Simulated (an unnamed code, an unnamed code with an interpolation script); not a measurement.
# Settings in Wannier-interpolated G0W0: GeSe (Pnma)

Aim: vary the Wannier model and the GW settings for GeSe (Pnma) and see what the interpolated bands lose.

Method: maximally localised Wannier functions, LDA, plane waves, PAW, in the unnamed code.

The database entry behind the starting cell differs from later determinations by our own check (about 0.3 % short), so it need not match the best structure at ambient conditions.

## 1. Set-up

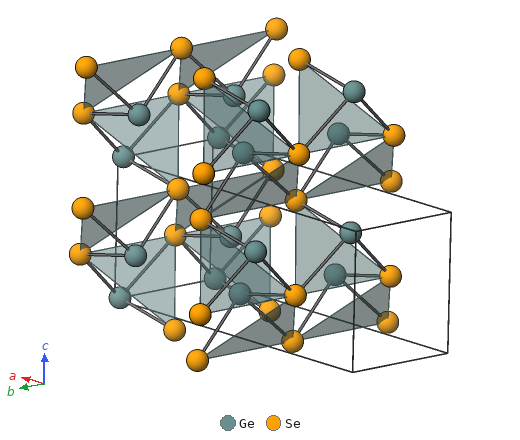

Start, viewed from a free direction; germanium teal, selenium orange. 1×2×2 cells are drawn. Some periodic images of atoms are drawn too.

Structure file:

```cif
data_structure
_symmetry_space_group_name_H-M 'P 1'
_symmetry_Int_Tables_number 1
_cell_length_a 10.7900
_cell_length_b 3.8200
_cell_length_c 4.3800
_cell_angle_alpha 90.000
_cell_angle_beta 90.000
_cell_angle_gamma 90.000
_cell_volume 180.53
loop_
_atom_site_label
_atom_site_type_symbol
_atom_site_fract_x
_atom_site_fract_y
_atom_site_fract_z
_atom_site_occupancy
Ge1 Ge 0.12100 0.75000 0.89400 1
Ge2 Ge 0.62100 0.75000 0.60600 1
Ge3 Ge 0.37900 0.25000 0.39400 1
Ge4 Ge 0.87900 0.25000 0.10600 1
Se5 Se 0.85200 0.75000 0.49700 1
Se6 Se 0.35200 0.75000 0.00300 1
Se7 Se 0.64800 0.25000 0.99700 1
Se8 Se 0.14800 0.25000 0.50300 1
```

The cell and positions come from the Crystallography Open Database and are kept as given unless a step says otherwise. The default PAW set here is soft_2. Its files were made with PBE.

## 2. Wannier model on 4×12×8

Localised functions give a small Hamiltonian that interpolates between mesh points at no cost.

File input.yaml:

```yaml
crystal:
  lattice:
    - [10.79, 0.0, 0.0]
    - [0.0, 3.82, 0.0]
    - [0.0, 0.0, 4.38]
  atoms:
    - { symbol: Ge, position: [0.121, 0.75, 0.894] }
    - { symbol: Ge, position: [0.621, 0.75, 0.606] }
    - { symbol: Ge, position: [0.379, 0.25, 0.394] }
    - { symbol: Ge, position: [0.879, 0.25, 0.106] }
    - { symbol: Se, position: [0.852, 0.75, 0.497] }
    - { symbol: Se, position: [0.352, 0.75, 0.003] }
    - { symbol: Se, position: [0.648, 0.25, 0.997] }
    - { symbol: Se, position: [0.148, 0.25, 0.503] }
kpoints:
  mp_grid: { grid: [2, 6, 4] }
hamiltonian:
  xc: lda
scf:
  occupations: { method: fixed }
  n_extra_bands: 96
output:
  wannier:
    kmesh: [4, 12, 8]
    projections:
      - { species: Ge, l: s, shell: 4 }
      - { species: Ge, l: p, shell: 4 }
      - { species: Se, l: p, shell: 4 }
    minimise: true
    write_hr: true
    seedname: w
    conv_tol: 1.0e-06
    max_iter: 20000
    stability_check: false
    disentanglement:
      window: [-0.71, 16.61]
      frozen_window: [-0.71, 11.75]
      conv_tol: 1.0e-08
```

On the command line:

```bash
$ dft run input.yaml --threads 16 --pin off --max-ram 64512MiB --backend cuda --events-out ev --progress --plain --runs-dir out --devices 1 --max-vram 157GiB
```

Numbers of over 12 decimals in the logs are rounded to 6 here.

Log:

```text
scf.n_extra_bands = 96 over 60 filled bands (N_el = 120.0): the run solves 156 bands
GPUs: using 1 of 1 available (devices: 1).
Engine: dft, aarch64-unknown-linux-gnu
Pseudopotentials: kind: paw
Pseudopotential: Ge, paw, valence charge 14, recommended cutoff 420 eV (normal), Ge.paw
Pseudopotential: Se, paw, valence charge 16, recommended cutoff 420 eV (normal), Se.paw
Functional definition: SPW92
  exchange = slater_x
  correlation = pw_c
concurrent solve slots: 12 of 16 are kept, ahead of what memory takes: no pass of the eigensolver takes more rounds on 12
[...]
Crystal: 8 atoms, lattice volume = 180.534 Å³
Basis set: ecut = 420 eV, 3547 PW (Γ)
Bands: 156, of which v1, the nominal top of the filled ones, is band 60 counted from 1 (59 counted from 0)
Symmetry: 8 space group operations
Space group: Pnma (ITA 62), of the structure as read, at distance tolerance 5.7e-5 Å
k-points: 24 of 48
Non-local potential: Ge, projectors of the file, l = 0: 2, l = 1: 2, l = 2: 3, l = 3: 1
Non-local potential: Se, projectors of the file, l = 0: 2, l = 1: 2, l = 2: 3, l = 3: 1
PAW form: soft (Blöchl's): semilocal exchange-correlation on the pseudo side does not see the compensation charge
PAW frozen core: Ge, regenerated for the run's functional, and the local potential with it (the file was generated under x = pbe(κ = 0.804, μ = 0.219515), c = pbe(β = 0.066725))
PAW frozen core: Se, regenerated for the run's functional, and the local potential with it (the file was generated under x = pbe(κ = 0.804, μ = 0.219515), c = pbe(β = 0.066725))
PAW one-centre angular grid: Ge, 590 points (default); XC on 64 Gauss nodes
PAW one-centre angular grid: Se, 590 points (default); XC on 64 Gauss nodes
Initial density: superposition of atomic densities (neutral atoms: chi_scale 0, normalization atom), corrected by the library's trained network
Initial wavefunctions: pseudopotential atomic-orbital guess
[...]
Functional: x = slater, c = lda
SCF iter   1: F=—  HF=-38397.619398 eV  |F-HF|=—  |Δ(HF+E_count)|=         —  Δρ=4.48e-3  dr2=2.12e-2  ethr=1.77e-3  ⟨swp⟩=4.2  Hψ=12351  notcnv=0  defer=2176
preconditioner: auto → Resta (q_TF=auto, 2.549 Å⁻¹)  ε∞=1.5  [insulator: Δε(μ)=0.663 eV  Ē_g=33.661 eV  n_scr=56 (ndim 8)  ℏωp=24.7 eV  f_vac=0.000  ε∞_Penn≈1.5]
SCF iter   2: F=—  HF=-38397.610753 eV  |F-HF|=—  |Δ(HF+E_count)|=   8.65e-3  Δρ=2.25e-3  dr2=3.98e-3  ethr=1.77e-5  ⟨swp⟩=3.0  Hψ=4926  notcnv=0  defer=2250
SCF iter   3: F=—  HF=-38397.609874 eV  |F-HF|=—  |Δ(HF+E_count)|=   8.79e-4  Δρ=5.38e-4  dr2=3.62e-4  ethr=3.32e-6  ⟨swp⟩=2.0  Hψ=2109  notcnv=0  defer=2250
SCF iter   4: F=—  HF=-38397.609849 eV  |F-HF|=—  |Δ(HF+E_count)|=   2.50e-5  Δρ=9.58e-5  dr2=2.52e-5  ethr=3.01e-7  ⟨swp⟩=2.7  Hψ=2948  notcnv=0  defer=2149
SCF iter   5: F=—  HF=-38397.609816 eV  |F-HF|=—  |Δ(HF+E_count)|=   3.27e-5  Δρ=3.60e-5  dr2=2.24e-6  ethr=2.10e-8  ⟨swp⟩=2.6  Hψ=3025  notcnv=0  defer=2149
SCF iter   6: F=—  HF=-38397.609816 eV  |F-HF|=—  |Δ(HF+E_count)|=   2.90e-7  Δρ=7.18e-6  dr2=1.24e-7  ethr=1.87e-9  ⟨swp⟩=2.0  Hψ=2555  notcnv=0  defer=2149
SCF iter   7: F=-38397.609816 eV  HF=-38397.609816 eV  |F-HF|=2.62e-10  |Δ(HF+E_count)|=   3.90e-8  Δρ=2.01e-6  dr2=5.14e-9  ethr=8.33e-11  ⟨swp⟩=11.4  Hψ=24249  notcnv=0
SCF 1 converged in 7 iterations: F = -38397.609816 eV  dr2 = 5.14e-9
[...]
concurrent solve slots: 12 of 16 are kept, ahead of what memory takes: no pass of the eigensolver takes more rounds on 12
[...]
NSCF: frozen V_eff on 24 k-points
[...]
NSCF: frozen V_eff on 109 k-points
[...]
SCF converged after 7 iterations
[...]
k-point 2: bands = [... 56 lower, 7.5181, 7.5181, 8.1432]
  k-point 23: bands = [... 56 lower, 7.0721, 7.0721, 7.0721]
Wannier search: line search 1 of at most 20000: gauge-dependent spread (as the search counts it) 14.3420510 Å², largest recent change 5.8e-1 Å² against conv_tol 1.0e-6 Å², 0 stops escaped
Wannier search: line search 100 of at most 20000: gauge-dependent spread (as the search counts it) 8.5417407 Å², largest recent change 9.7e-3 Å² against conv_tol 1.0e-6 Å², 0 stops escaped
Wannier search: line search 200 of at most 20000: gauge-dependent spread (as the search counts it) 8.3619386 Å², largest recent change 7.5e-5 Å² against conv_tol 1.0e-6 Å², 0 stops escaped
Wannier search: line search 300 of at most 20000: gauge-dependent spread (as the search counts it) 8.3606333 Å², largest recent change 5.0e-6 Å² against conv_tol 1.0e-6 Å², 0 stops escaped
Wannier search: line search 400 of at most 20000: gauge-dependent spread (as the search counts it) 8.3602655 Å², largest recent change 3.3e-6 Å² against conv_tol 1.0e-6 Å², 0 stops escaped
Wannier search: line search 500 of at most 20000: gauge-dependent spread (as the search counts it) 8.3599872 Å², largest recent change 3.1e-6 Å² against conv_tol 1.0e-6 Å², 0 stops escaped
Wannier search: line search 600 of at most 20000: gauge-dependent spread (as the search counts it) 8.3597803 Å², largest recent change 2.0e-6 Å² against conv_tol 1.0e-6 Å², 0 stops escaped
Wannier search: line search 700 of at most 20000: gauge-dependent spread (as the search counts it) 8.3596243 Å², largest recent change 1.4e-6 Å² against conv_tol 1.0e-6 Å², 0 stops escaped
```

The job ended after 15 s (1 × NVIDIA GB200 with 16 threads of Arm Neoverse V2, shared host; peak memory 2.1 GiB; 47 s of CPU time).

The column dr2 measures how far the density is from self-consistency, as an energy; F and HF (Harris–Foulkes) agree once it is small.

Numbers from this step:

| Item | Value |
| --- | --- |
| gauge-invariant spread | 60.50 Å² |
| diagonal spread | 0.1466 Å² |
| off-diagonal spread | 8.213 Å² |
| total spread | 68.86 Å² |
| least projectability | 0.3356 |
| localisation steps | 783 |
| disentanglement steps | 113 |
| r.m.s. interpolation error | 7.03e-4 eV |
| r.m.s. error near the gap | 9.93e-4 eV |

Near the gap the model misses directly solved bands by 1.0 meV r.m.s. and by 9 meV at most in the window tested. This tests the starting bands, not the corrections carried with them.

## 3. Wannier model on 2×6×4

Edit input.yaml of step 2 so:

```diff
@@ -23,3 +23,3 @@
   wannier:
-    kmesh: [4, 12, 8]
+    kmesh: [2, 6, 4]
     projections:
```

Log:

```text
[...]
GPUs: using 1 of 1 available (devices: 1).
[...]
Crystal: 8 atoms, lattice volume = 180.534 Å³
Basis set: ecut = 420 eV, 3547 PW (Γ)
Bands: 156, of which v1, the nominal top of the filled ones, is band 60 counted from 1 (59 counted from 0)
Symmetry: 8 space group operations
[...]
k-points: 24 of 48
[...]
SCF iter   1: F=—  HF=-38397.619398 eV  |F-HF|=—  |Δ(HF+E_count)|=         —  Δρ=4.48e-3  dr2=2.12e-2  ethr=1.77e-3  ⟨swp⟩=4.2  Hψ=12351  notcnv=0  defer=2176
[...]
SCF iter   7: F=-38397.609816 eV  HF=-38397.609816 eV  |F-HF|=2.62e-10  |Δ(HF+E_count)|=   3.90e-8  Δρ=2.01e-6  dr2=5.14e-9  ethr=8.33e-11  ⟨swp⟩=11.4  Hψ=24249  notcnv=0
SCF 1 converged in 7 iterations: F = -38397.609816 eV  dr2 = 5.14e-9
[...]
NSCF: frozen V_eff on 24 k-points
[...]
SCF converged after 7 iterations
[...]
k-point 2: bands = [... 56 lower, 7.5181, 7.5181, 8.1432]
  k-point 23: bands = [... 56 lower, 7.0721, 7.0721, 7.0721]
[...]
```

Wall time 3.4 s (1 × NVIDIA GB200 with 16 threads); peak memory 1.3 GiB.

Numbers from this step:

| Item | Value |
| --- | --- |
| gauge-invariant spread | 54.16 Å² |
| diagonal spread | 0.1246 Å² |
| off-diagonal spread | 8.659 Å² |
| total spread | 62.95 Å² |
| least projectability | 0.3396 |
| localisation steps | 264 |
| disentanglement steps | 38 |
| r.m.s. interpolation error | 0.008598 eV |
| r.m.s. error near the gap | 0.01123 eV |

Near the gap the model misses directly solved bands by 11.2 meV r.m.s. and by 74 meV at most in the window tested. This tests the starting bands, not the corrections carried with them.

Frozen up to 3.19 eV; above it the model need not follow the bands. Electronic bands along the path, in eV, zero at the valence-band top; v1 is the highest filled band, c1 the lowest empty one:

```tsv
point	v4	v3	v2	v1	c1	c2	c3	c4
Γ	-1.29	-1.10	-0.81	-0.09	0.59	2.63	2.70	2.71
X	-1.60	-1.60	-0.39	-0.39	2.31	2.31	2.48	2.48
S	-1.62	-1.62	-1.62	-1.62	1.43	1.43	1.43	1.43
Y	-1.49	-1.49	-1.22	-1.22	1.10	1.10	1.14	1.14
Γ	-1.29	-1.10	-0.81	-0.09	0.59	2.63	2.70	2.71
Z	-1.04	-1.04	-0.41	-0.41	1.29	1.29	2.03	2.03
U	-0.65	-0.65	-0.51	-0.51	1.34	1.34	2.01	2.01
R	-1.48	-1.48	-1.48	-1.48	2.52	2.52	2.52	2.52
T	-2.26	-2.26	-1.55	-1.55	2.92	2.92	3.25	3.25
Z	-1.04	-1.04	-0.41	-0.41	1.29	1.29	2.03	2.03
jump to X	-1.60	-1.60	-0.39	-0.39	2.31	2.31	2.48	2.48
U	-0.65	-0.65	-0.51	-0.51	1.34	1.34	2.01	2.01
jump to Y	-1.49	-1.49	-1.22	-1.22	1.10	1.10	1.14	1.14
T	-2.26	-2.26	-1.55	-1.55	2.92	2.92	3.25	3.25
jump to S	-1.62	-1.62	-1.62	-1.62	1.43	1.43	1.43	1.43
R	-1.48	-1.48	-1.48	-1.48	2.52	2.52	2.52	2.52
```

The same for Kohn-Sham, solved directly:

```tsv
point	v4	v3	v2	v1	c1	c2	c3	c4
Γ	-1.29	-1.10	-0.81	-0.09	0.59	2.63	2.70	2.71
X	-1.60	-1.60	-0.39	-0.39	2.31	2.31	2.48	2.48
S	-1.62	-1.62	-1.62	-1.62	1.43	1.43	1.43	1.43
Y	-1.49	-1.49	-1.22	-1.22	1.10	1.10	1.14	1.14
Γ	-1.29	-1.10	-0.81	-0.09	0.59	2.63	2.70	2.71
Z	-1.04	-1.04	-0.41	-0.41	1.29	1.29	2.03	2.03
U	-0.65	-0.65	-0.51	-0.51	1.34	1.34	2.01	2.01
R	-1.48	-1.48	-1.48	-1.48	2.52	2.52	2.52	2.52
T	-2.26	-2.26	-1.55	-1.55	2.92	2.92	3.24	3.24
Z	-1.04	-1.04	-0.41	-0.41	1.29	1.29	2.03	2.03
X	-1.60	-1.60	-0.39	-0.39	2.31	2.31	2.48	2.48
U	-0.65	-0.65	-0.51	-0.51	1.34	1.34	2.01	2.01
Y	-1.49	-1.49	-1.22	-1.22	1.10	1.10	1.14	1.14
T	-2.26	-2.26	-1.55	-1.55	2.92	2.92	3.24	3.24
```

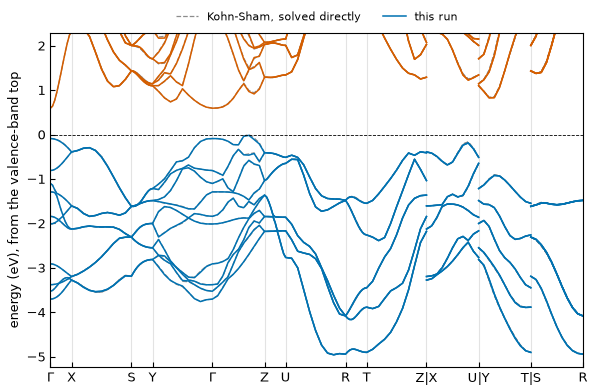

Electronic bands along the path; lines of filled and empty bands in two colours; dashed: Kohn-Sham, solved directly.

## 4. A faulty Wannier input

Edit input.yaml of step 3 so:

```diff
@@ -36,3 +36,3 @@
       window: [-0.71, 16.61]
-      frozen_window: [-0.71, 11.75]
+      frozen_window: [-0.71, 16.11]
       conv_tol: 1.0e-08
```

Log:

```text
scf.n_extra_bands = 96 over 60 filled bands (N_el = 120.0): the run solves 156 bands
GPUs: using 1 of 1 available (devices: 1).
Engine: dft, aarch64-unknown-linux-gnu
Pseudopotentials: kind: paw
Pseudopotential: Ge, paw, valence charge 14, recommended cutoff 420 eV (normal), Ge.paw
Pseudopotential: Se, paw, valence charge 16, recommended cutoff 420 eV (normal), Se.paw
Functional definition: SPW92
  exchange = slater_x
  correlation = pw_c
concurrent solve slots: 12 of 16 are kept, ahead of what memory takes: no pass of the eigensolver takes more rounds on 12
[...]
Crystal: 8 atoms, lattice volume = 180.534 Å³
Basis set: ecut = 420 eV, 3547 PW (Γ)
Bands: 156, of which v1, the nominal top of the filled ones, is band 60 counted from 1 (59 counted from 0)
Symmetry: 8 space group operations
Space group: Pnma (ITA 62), of the structure as read, at distance tolerance 5.7e-5 Å
k-points: 24 of 48
Non-local potential: Ge, projectors of the file, l = 0: 2, l = 1: 2, l = 2: 3, l = 3: 1
Non-local potential: Se, projectors of the file, l = 0: 2, l = 1: 2, l = 2: 3, l = 3: 1
PAW form: soft (Blöchl's): semilocal exchange-correlation on the pseudo side does not see the compensation charge
PAW frozen core: Ge, regenerated for the run's functional, and the local potential with it (the file was generated under x = pbe(κ = 0.804, μ = 0.219515), c = pbe(β = 0.066725))
PAW frozen core: Se, regenerated for the run's functional, and the local potential with it (the file was generated under x = pbe(κ = 0.804, μ = 0.219515), c = pbe(β = 0.066725))
PAW one-centre angular grid: Ge, 590 points (default); XC on 64 Gauss nodes
PAW one-centre angular grid: Se, 590 points (default); XC on 64 Gauss nodes
[...]
preconditioner: auto → Resta (q_TF=auto, 2.549 Å⁻¹)  ε∞=1.5  [insulator: Δε(μ)=0.663 eV  Ē_g=33.661 eV  n_scr=56 (ndim 8)  ℏωp=24.7 eV  f_vac=0.000  ε∞_Penn≈1.5]
SCF iter   2: F=—  HF=-38397.610753 eV  |F-HF|=—  |Δ(HF+E_count)|=   8.65e-3  Δρ=2.25e-3  dr2=3.98e-3  ethr=1.77e-5  ⟨swp⟩=3.0  Hψ=4926  notcnv=0  defer=2250
SCF iter   3: F=—  HF=-38397.609874 eV  |F-HF|=—  |Δ(HF+E_count)|=   8.79e-4  Δρ=5.38e-4  dr2=3.62e-4  ethr=3.32e-6  ⟨swp⟩=2.0  Hψ=2109  notcnv=0  defer=2250
SCF iter   4: F=—  HF=-38397.609849 eV  |F-HF|=—  |Δ(HF+E_count)|=   2.50e-5  Δρ=9.58e-5  dr2=2.52e-5  ethr=3.01e-7  ⟨swp⟩=2.7  Hψ=2948  notcnv=0  defer=2149
SCF iter   5: F=—  HF=-38397.609816 eV  |F-HF|=—  |Δ(HF+E_count)|=   3.27e-5  Δρ=3.60e-5  dr2=2.24e-6  ethr=2.10e-8  ⟨swp⟩=2.6  Hψ=3025  notcnv=0  defer=2149
SCF iter   6: F=—  HF=-38397.609816 eV  |F-HF|=—  |Δ(HF+E_count)|=   2.90e-7  Δρ=7.18e-6  dr2=1.24e-7  ethr=1.87e-9  ⟨swp⟩=2.0  Hψ=2555  notcnv=0  defer=2149
SCF iter   7: F=-38397.609816 eV  HF=-38397.609816 eV  |F-HF|=2.62e-10  |Δ(HF+E_count)|=   3.90e-8  Δρ=2.01e-6  dr2=5.14e-9  ethr=8.33e-11  ⟨swp⟩=11.4  Hψ=24249  notcnv=0
SCF 1 converged in 7 iterations: F = -38397.609816 eV  dr2 = 5.14e-9
[...]
concurrent solve slots: 12 of 16 are kept, ahead of what memory takes: no pass of the eigensolver takes more rounds on 12
[...]
NSCF: frozen V_eff on 24 k-points
[...]
concurrent solve slots: 13 of 16 are kept, ahead of what memory takes: no pass of the eigensolver takes more rounds on 13
[...]
NSCF: frozen V_eff on 26 k-points
[...]
SCF converged after 7 iterations
[...]
k-point 2: bands = [... 56 lower, 7.5181, 7.5181, 8.1432]
  k-point 23: bands = [... 56 lower, 7.0721, 7.0721, 7.0721]
WARN: one of the run's output files is refused, and neither it nor the files that depend on it are written in full: <dir> frozen window holds 31 > num_wann = 28 bands at ik = 0 (ik counts from 0, the k-points of the .win, .mmn and .eig files from 1)
```

Wall time 3.1 s (1 × NVIDIA GB200 with 16 threads); peak memory 1.3 GiB.

The run ended with an error after its SCF cycle had converged; no result of it is taken.

The fault put into this input: a frozen window with more states than functions.

[end of part 1 of 2]

[Paths, hosts, dates, memory and timing lines, banners, echoed tables and standing remarks are left out of the program output.]

[Logs are printed without paths, hosts, clocks, repeated set-up lines and the standing remarks that a program may print on its own settings, such as how far it seeks lower states.]

[Runs of the session that timed out or met a known fault of the program may be left out.]

[Hosts, paths, dates, database ids (printed as entryN), source tags and the programs' standing remarks are cut or masked in the printed files.]
